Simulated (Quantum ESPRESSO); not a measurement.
# BaTiO₃: zone-centre modes as displacements

BaTiO₃ (space group R3m, No. 160). The arrows show how the atoms move in two of the vibrations at the zone centre; half a period later all arrows turn round. Modes computed with LDA in Quantum ESPRESSO (a plane-wave cutoff of 612 eV and 9 × 9 × 9 k-points).

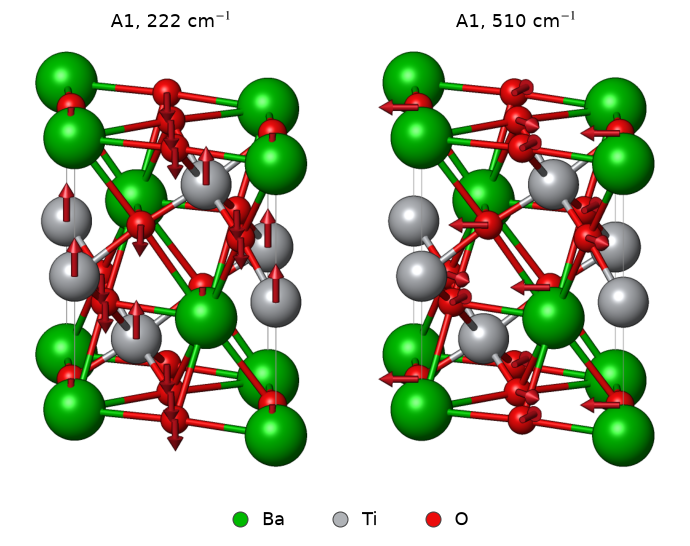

The A1 mode at 222 cm⁻¹: Ti has 59 % of the kinetic energy. It absorbs infrared light. The A1 mode at 510 cm⁻¹: the Ba atom and the Ti atom stay at rest and the O atoms move. It absorbs infrared light. The electric field that a polar vibration sets up near the zone centre splits off a longitudinal mode at a higher frequency, which isn't drawn here.

Measured cost of this study's runs, whether or not they are used above (LDA, BaTiO3, 5 atoms, k-mesh 9×9×9, cutoff 45 Ry), on shared hosts:

| program | run | hardware | wall time |
| --- | --- | --- | --- |
| Quantum ESPRESSO's pw.x | SCF | 16 MPI ranks of Arm Neoverse N1 | 14 s |
| Quantum ESPRESSO's ph.x | phonons by linear response | 16 MPI ranks of Arm Neoverse N1 | 14 min |
| Quantum ESPRESSO's dynmat.x | zone-centre modes, IR and Raman | 1 thread of Arm Neoverse N1 | 0.48 s |

Each time is that of one step. Some steps read the files of earlier runs, which need not all be listed here.

[This study's Quantum ESPRESSO runs used version 7.5.]
